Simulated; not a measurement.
# AsS (doublet): PBE, BLYP, r2SCAN, B97M-V, PBE0, B3LYP, wB97M-V, B2PLYP over vertical spin and charge gaps, def2-QZVPP

Aim: run AsS (doublet) with these functionals over vertical spin and charge gaps, and hold them against the top wave-function level at the same points.

Computed with an electronic-structure code, Gaussian basis. Level: def2-QZVPP, all electrons in the functionals, frozen cores in the correlation of double hybrids and RPA.

To be run: PBE, BLYP, r2SCAN, B97M-V, PBE0, B3LYP, wB97M-V, B2PLYP, at charge 0, doublet; charge 0, quartet; charge 1, singlet; charge 1, triplet.

8 further runs of the same task are left out: 8 set aside as unsound or not needed.

## 1. What is computed

The geometry is a PBE0/def2-TZVP stationary point (not a proven minimum). No spin-orbit coupling is included. The filled d shell of As may be among the frozen orbitals whatever the setting's name suggests; the logs give the count.

2 atoms, charge 0, spin multiplicity 2.

Atoms are counted from 1 here; the program's logs count them from 0.

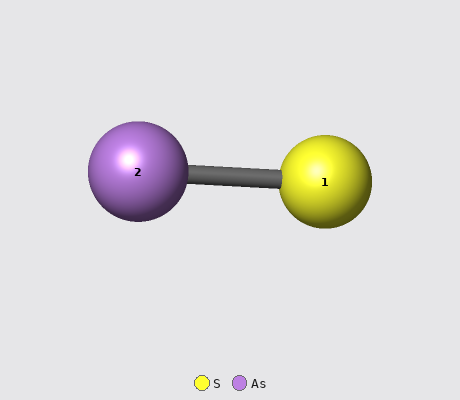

The geometry (sulfur yellow, arsenic purple); atoms are numbered from 1 in the order of the file.

No dispersion term is added; B97M-V, wB97M-V hold VV10 nonlocal correlation. B3LYP takes the VWN-RPA correlation.

The geometry shown and the zero of energy belong to the point charge 0, doublet. The yardstick, RCCSD(T), and other wave-function levels (R restricted, U unrestricted, valence and pair active spaces) come from earlier runs.

## 2. PBE, charge 0, doublet

Input file in.yaml:

```yaml
crystal:
  periodic: [false, false, false]
  atoms:
    - {symbol: S, position_ang: [0.000000, 0.000000, 0.000000]}
    - {symbol: As, position_ang: [0.000000, 0.000000, 2.011200]}
basis:
  gaussian: {orbitals: "def2-QZVPP.json"}
magnetization: {spin_polarized: true, initial_magnetization: 1}
hamiltonian: {xc: {name: PBE}}
output: {orbitals: {seedname: orbitals}}
```

On the command line:

```sh
$ dft run in.yaml --threads 1 --pin off --events-out ev --progress --plain --max-ram 2393MiB
```

What it wrote, cut to the lines that bear on the results:

```text
Functional definition: PBE
  name "PBE"
  cite "Perdew, Burke & Ernzerhof, Phys. Rev. Lett. 77, 3865 (1996) doi:10.1103/PhysRevLett.77.3865"
  parent pbe
[...]
811 factors; their error is unknown
[...]
mean field -71664.84581604 eV, -2633.6345075621 hartree, gradient 4.3e-5 eV, S^2 0.753485; 1 other end points of the search recorded, 0 dependent functions left out
reference -71664.84584409 eV, -2633.6345085930 hartree; 25, 24 occupied and 134, 135 virtual orbitals, 811 factors
Total energy: -71664.84584409 eV, -2633.6345085930 hartree
```

Wall time 6.5 s (1 thread of Arm Neoverse V1, shared host); peak memory 0.26 GiB.

From the report: ⟨S²⟩ of the determinant 0.753 (pure doublet: 0.75).

## 3. PBE, charge 0, quartet

Changes to in.yaml since step 2:

```diff
@@ -7,3 +7,3 @@
   gaussian: {orbitals: "def2-QZVPP.json"}
-magnetization: {spin_polarized: true, initial_magnetization: 1}
+magnetization: {spin_polarized: true, initial_magnetization: 3}
 hamiltonian: {xc: {name: PBE}}
```

Same command.

What it wrote, cut to the lines that bear on the results:

```text
Functional definition: PBE
  name "PBE"
  cite "Perdew, Burke & Ernzerhof, Phys. Rev. Lett. 77, 3865 (1996) doi:10.1103/PhysRevLett.77.3865"
  parent pbe
[...]
811 factors; their error is unknown
[...]
mean field -71662.21367571 eV, -2633.5377781894 hartree, gradient 1.2e-5 eV, S^2 3.757073; 6 other end points of the search recorded, 0 dependent functions left out
reference -71662.21370572 eV, -2633.5377792920 hartree; 26, 23 occupied and 133, 136 virtual orbitals, 811 factors
Total energy: -71662.21370572 eV, -2633.5377792920 hartree
```

Run time: 13 s. Hardware: 1 thread of Arm Neoverse V1, shared host; peak memory 0.28 GiB.

From the report: ⟨S²⟩ of the determinant 3.757 (pure quartet: 3.75).

From charge 0, doublet: +2.632 eV.

## 4. PBE, charge 1, singlet

Changes to in.yaml since step 3:

```diff
@@ -7,3 +7,4 @@
   gaussian: {orbitals: "def2-QZVPP.json"}
-magnetization: {spin_polarized: true, initial_magnetization: 3}
+total_charge: 1
+magnetization: {spin_polarized: true, initial_magnetization: 0}
 hamiltonian: {xc: {name: PBE}}
```

Launched as before.

What it wrote, cut to the lines that bear on the results:

```text
Functional definition: PBE
  name "PBE"
  cite "Perdew, Burke & Ernzerhof, Phys. Rev. Lett. 77, 3865 (1996) doi:10.1103/PhysRevLett.77.3865"
  parent pbe
[...]
811 factors; their error is unknown
[...]
mean field -71656.99856070 eV, -2633.3461262478 hartree, gradient 1.7e-5 eV, S^2 0.000000; 1 other end points of the search recorded, 0 dependent functions left out
reference -71656.99859239 eV, -2633.3461274122 hartree; 24, 24 occupied and 135, 135 virtual orbitals, 811 factors
Total energy: -71656.99859239 eV, -2633.3461274122 hartree
```

It took 4 s on 1 thread of Arm Neoverse V1, shared host.

From the report: ⟨S²⟩ of the determinant 0.000 (pure singlet: 0.00).

From charge 0, doublet: +7.847 eV.

## 5. PBE, charge 1, triplet

Changes to in.yaml since step 4:

```diff
@@ -8,3 +8,3 @@
 total_charge: 1
-magnetization: {spin_polarized: true, initial_magnetization: 0}
+magnetization: {spin_polarized: true, initial_magnetization: 2}
 hamiltonian: {xc: {name: PBE}}
```

The command is unchanged.

What it wrote, cut to the lines that bear on the results:

```text
Functional definition: PBE
  name "PBE"
  cite "Perdew, Burke & Ernzerhof, Phys. Rev. Lett. 77, 3865 (1996) doi:10.1103/PhysRevLett.77.3865"
  parent pbe
[...]
811 factors; their error is unknown
[...]
mean field -71654.24302707 eV, -2633.2448622545 hartree, gradient 1.9e-5 eV, S^2 2.006830; 11 other end points of the search recorded, 0 dependent functions left out
reference -71654.24306131 eV, -2633.2448635129 hartree; 25, 23 occupied and 134, 136 virtual orbitals, 811 factors
Total energy: -71654.24306131 eV, -2633.2448635129 hartree
```

It took 20 s on 1 thread of Arm Neoverse V1, shared host; peak memory 0.31 GiB.

From the report: ⟨S²⟩ of the determinant 2.007 (pure triplet: 2.00).

From charge 0, doublet: +10.603 eV.

## 6. BLYP, charge 0, doublet

Input file in.yaml:

```yaml
crystal:
  periodic: [false, false, false]
  atoms:
    - {symbol: S, position_ang: [0.000000, 0.000000, 0.000000]}
    - {symbol: As, position_ang: [0.000000, 0.000000, 2.011200]}
basis:
  gaussian: {orbitals: "def2-QZVPP.json"}
magnetization: {spin_polarized: true, initial_magnetization: 1}
hamiltonian: {xc: {name: BLYP}}
```

Same command.

What it wrote, cut to the lines that bear on the results:

```text
Functional definition: BLYP
  name "BLYP"
  cite "Becke, Phys. Rev. A 38, 3098 (1988) doi:10.1103/PhysRevA.38.3098"
  cite "Lee, Yang & Parr, Phys. Rev. B 37, 785 (1988) doi:10.1103/PhysRevB.37.785"
[...]
811 factors; their error is unknown
[...]
mean field -71680.15974135 eV, -2634.1972839374 hartree, gradient 4.0e-5 eV, S^2 0.752442; 1 other end points of the search recorded, 0 dependent functions left out
reference -71680.15997384 eV, -2634.1972924810 hartree; 25, 24 occupied and 134, 135 virtual orbitals, 811 factors
Total energy: -71680.15997384 eV, -2634.1972924810 hartree
```

Run time: 7.5 s. Hardware: 1 thread of Arm Neoverse V1, shared host; peak memory 0.27 GiB.

From the report: ⟨S²⟩ of the determinant 0.752 (pure doublet: 0.75).

## 7. BLYP, charge 0, quartet

Changes to in.yaml since step 6:

```diff
@@ -7,3 +7,3 @@
   gaussian: {orbitals: "def2-QZVPP.json"}
-magnetization: {spin_polarized: true, initial_magnetization: 1}
+magnetization: {spin_polarized: true, initial_magnetization: 3}
 hamiltonian: {xc: {name: BLYP}}
```

Launched as before.

What it wrote, cut to the lines that bear on the results:

```text
Functional definition: BLYP
  name "BLYP"
  cite "Becke, Phys. Rev. A 38, 3098 (1988) doi:10.1103/PhysRevA.38.3098"
  cite "Lee, Yang & Parr, Phys. Rev. B 37, 785 (1988) doi:10.1103/PhysRevB.37.785"
[...]
811 factors; their error is unknown
[...]
mean field -71677.42417586 eV, -2634.0967537598 hartree, gradient 1.8e-5 eV, S^2 3.755473; 8 other end points of the search recorded, 0 dependent functions left out
reference -71677.42441150 eV, -2634.0967624193 hartree; 26, 23 occupied and 133, 136 virtual orbitals, 811 factors
Total energy: -71677.42441150 eV, -2634.0967624193 hartree
```

It took 12 s on 1 thread of Arm Neoverse V1, shared host; peak memory 0.28 GiB.

From the report: ⟨S²⟩ of the determinant 3.755 (pure quartet: 3.75).

From charge 0, doublet: +2.736 eV.

## 8. BLYP, charge 1, singlet

Changes to in.yaml since step 7:

```diff
@@ -7,3 +7,4 @@
   gaussian: {orbitals: "def2-QZVPP.json"}
-magnetization: {spin_polarized: true, initial_magnetization: 3}
+total_charge: 1
+magnetization: {spin_polarized: true, initial_magnetization: 0}
 hamiltonian: {xc: {name: BLYP}}
```

Same command.

What it wrote, cut to the lines that bear on the results:

```text
Functional definition: BLYP
  name "BLYP"
  cite "Becke, Phys. Rev. A 38, 3098 (1988) doi:10.1103/PhysRevA.38.3098"
  cite "Lee, Yang & Parr, Phys. Rev. B 37, 785 (1988) doi:10.1103/PhysRevB.37.785"
[...]
811 factors; their error is unknown
[...]
mean field -71672.48899050 eV, -2633.9153890428 hartree, gradient 2.2e-5 eV, S^2 0.000000; 0 other end points of the search recorded, 0 dependent functions left out
reference -71672.48923900 eV, -2633.9153981751 hartree; 24, 24 occupied and 135, 135 virtual orbitals, 811 factors
Total energy: -71672.48923900 eV, -2633.9153981751 hartree
```

It took 3.8 s on 1 thread of Arm Neoverse V1, shared host.

From the report: ⟨S²⟩ of the determinant 0.000 (pure singlet: 0.00).

From charge 0, doublet: +7.671 eV.

## 9. BLYP, charge 1, triplet

Changes to in.yaml since step 8:

```diff
@@ -8,3 +8,3 @@
 total_charge: 1
-magnetization: {spin_polarized: true, initial_magnetization: 0}
+magnetization: {spin_polarized: true, initial_magnetization: 2}
 hamiltonian: {xc: {name: BLYP}}
```

The command is unchanged.

What it wrote, cut to the lines that bear on the results:

```text
Functional definition: BLYP
  name "BLYP"
  cite "Becke, Phys. Rev. A 38, 3098 (1988) doi:10.1103/PhysRevA.38.3098"
  cite "Lee, Yang & Parr, Phys. Rev. B 37, 785 (1988) doi:10.1103/PhysRevB.37.785"
[...]
811 factors; their error is unknown
[...]
mean field -71669.67132358 eV, -2633.8118416936 hartree, gradient 5.0e-5 eV, S^2 2.005228; 10 other end points of the search recorded, 0 dependent functions left out
reference -71669.67157391 eV, -2633.8118508930 hartree; 25, 23 occupied and 134, 136 virtual orbitals, 811 factors
Total energy: -71669.67157391 eV, -2633.8118508930 hartree
```

It took 20 s on 1 thread of Arm Neoverse V1, shared host; peak memory 0.31 GiB.

From the report: ⟨S²⟩ of the determinant 2.005 (pure triplet: 2.00).

From charge 0, doublet: +10.488 eV.

## 10. r2SCAN, charge 0, doublet

Input file in.yaml:

```yaml
crystal:
  periodic: [false, false, false]
  atoms:
    - {symbol: S, position_ang: [0.000000, 0.000000, 0.000000]}
    - {symbol: As, position_ang: [0.000000, 0.000000, 2.011200]}
basis:
  gaussian: {orbitals: "def2-QZVPP.json"}
magnetization: {spin_polarized: true, initial_magnetization: 1}
hamiltonian: {xc: {name: r2SCAN}}
```

Same command.

What it wrote, cut to the lines that bear on the results:

```text
Functional definition: r2SCAN
  name "r2SCAN"
  cite "Furness, Kaplan, Ning, Perdew & Sun, J. Phys. Chem. Lett. 11, 8208 (2020) doi:10.1021/acs.jpclett.0c02405"
  cite "Furness, Kaplan, Ning, Perdew & Sun, J. Phys. Chem. Lett. 11, 9248 (2020) doi:10.1021/acs.jpclett.0c03077"
  parent r2scan
[...]
811 factors; their error is unknown
[...]
mean field -71677.36170242 eV, -2634.0944579032 hartree, gradient 1.4e-5 eV, S^2 0.756320; 3 other end points of the search recorded, 0 dependent functions left out
reference -71677.36171404 eV, -2634.0944583304 hartree; 25, 24 occupied and 134, 135 virtual orbitals, 811 factors
Total energy: -71677.36171404 eV, -2634.0944583304 hartree
```

It took 19 s on 1 thread of Arm Neoverse V1, shared host; peak memory 0.3 GiB.

From the report: ⟨S²⟩ of the determinant 0.756 (pure doublet: 0.75).

## 11. r2SCAN, charge 0, quartet

Changes to in.yaml since step 10:

```diff
@@ -7,3 +7,3 @@
   gaussian: {orbitals: "def2-QZVPP.json"}
-magnetization: {spin_polarized: true, initial_magnetization: 1}
+magnetization: {spin_polarized: true, initial_magnetization: 3}
 hamiltonian: {xc: {name: r2SCAN}}
```

Launched as before.

What it wrote, cut to the lines that bear on the results:

```text
Functional definition: r2SCAN
  name "r2SCAN"
  cite "Furness, Kaplan, Ning, Perdew & Sun, J. Phys. Chem. Lett. 11, 8208 (2020) doi:10.1021/acs.jpclett.0c02405"
  cite "Furness, Kaplan, Ning, Perdew & Sun, J. Phys. Chem. Lett. 11, 9248 (2020) doi:10.1021/acs.jpclett.0c03077"
  parent r2scan
[...]
811 factors; their error is unknown
[...]
mean field -71674.97089343 eV, -2634.0065972935 hartree, gradient 3.6e-5 eV, S^2 3.766655; 6 other end points of the search recorded, 0 dependent functions left out
reference -71674.97090537 eV, -2634.0065977320 hartree; 26, 23 occupied and 133, 136 virtual orbitals, 811 factors
Total energy: -71674.97090537 eV, -2634.0065977320 hartree
```

It took 30 s on 1 thread of Arm Neoverse V1, shared host; peak memory 0.32 GiB.

From the report: ⟨S²⟩ of the determinant 3.767 (pure quartet: 3.75).

From charge 0, doublet: +2.391 eV.

## 12. r2SCAN, charge 1, singlet

Changes to in.yaml since step 11:

```diff
@@ -7,3 +7,4 @@
   gaussian: {orbitals: "def2-QZVPP.json"}
-magnetization: {spin_polarized: true, initial_magnetization: 3}
+total_charge: 1
+magnetization: {spin_polarized: true, initial_magnetization: 0}
 hamiltonian: {xc: {name: r2SCAN}}
```

Launched as before.

What it wrote, cut to the lines that bear on the results:

```text
Functional definition: r2SCAN
  name "r2SCAN"
  cite "Furness, Kaplan, Ning, Perdew & Sun, J. Phys. Chem. Lett. 11, 8208 (2020) doi:10.1021/acs.jpclett.0c02405"
  cite "Furness, Kaplan, Ning, Perdew & Sun, J. Phys. Chem. Lett. 11, 9248 (2020) doi:10.1021/acs.jpclett.0c03077"
  parent r2scan
[...]
811 factors; their error is unknown
[...]
mean field -71669.32478924 eV, -2633.7991067916 hartree, gradient 3.1e-5 eV, S^2 0.000000; 2 other end points of the search recorded, 0 dependent functions left out
reference -71669.32480201 eV, -2633.7991072607 hartree; 24, 24 occupied and 135, 135 virtual orbitals, 811 factors
Total energy: -71669.32480201 eV, -2633.7991072607 hartree
```

Wall time 14 s (1 thread of Arm Neoverse V1, shared host).

From the report: ⟨S²⟩ of the determinant 0.000 (pure singlet: 0.00).

From charge 0, doublet: +8.037 eV.

## 13. r2SCAN, charge 1, triplet

Changes to in.yaml since step 12:

```diff
@@ -8,3 +8,3 @@
 total_charge: 1
-magnetization: {spin_polarized: true, initial_magnetization: 0}
+magnetization: {spin_polarized: true, initial_magnetization: 2}
 hamiltonian: {xc: {name: r2SCAN}}
```

The command is unchanged.

What it wrote, cut to the lines that bear on the results:

```text
Functional definition: r2SCAN
  name "r2SCAN"
  cite "Furness, Kaplan, Ning, Perdew & Sun, J. Phys. Chem. Lett. 11, 8208 (2020) doi:10.1021/acs.jpclett.0c02405"
  cite "Furness, Kaplan, Ning, Perdew & Sun, J. Phys. Chem. Lett. 11, 9248 (2020) doi:10.1021/acs.jpclett.0c03077"
  parent r2scan
[...]
811 factors; their error is unknown
[...]
mean field -71666.80535468 eV, -2633.7065192791 hartree, gradient 6.2e-5 eV, S^2 2.015444; 10 other end points of the search recorded, 0 dependent functions left out
reference -71666.80536818 eV, -2633.7065197751 hartree; 25, 23 occupied and 134, 136 virtual orbitals, 811 factors
Total energy: -71666.80536818 eV, -2633.7065197751 hartree
```

It took 50 s on 1 thread of Arm Neoverse V1, shared host; peak memory 0.36 GiB.

From the report: ⟨S²⟩ of the determinant 2.015 (pure triplet: 2.00).

From charge 0, doublet: +10.556 eV.

(Part 1 of 3 ends here.)
